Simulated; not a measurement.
# FeGe₂: which moments are parallel?

FeGe₂ in the tetragonal space group I4/mcm. Collinear spins, PBE. Red arrows stand for moments up, blue ones for moments down; the arrows' direction in space is only a way to draw them. Other atoms are drawn small. Thin lines mark a cell that repeats in the calculation.

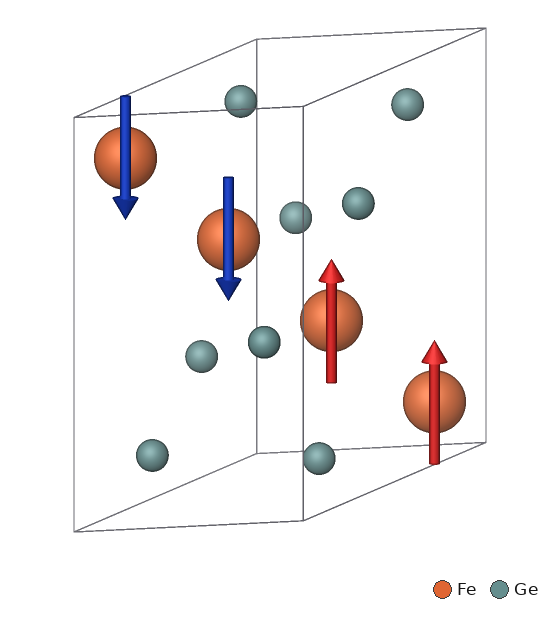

The Fe atoms carry 1.25 μB each, as the program attributes them to the atoms. Counted once each, as many moments point up as down, so the order is antiferromagnetic. Seen from any one Fe atom, of the 2 Fe at 2.45 Å, 1 is parallel and 1 antiparallel; of the 4 Fe at 4.19 Å, 2 are parallel and 2 antiparallel; of the 8 Fe at 4.85 Å, 4 are parallel and 4 antiparallel. Whether this order is the lowest in energy takes runs of other orders to tell.

Measured cost: 2.4 min on 4 threads of Arm Neoverse V1, shared host (SCF, PBE, spin-polarised, FeGe2, 12 atoms, k-mesh 10×5×10, cutoff 420 eV).
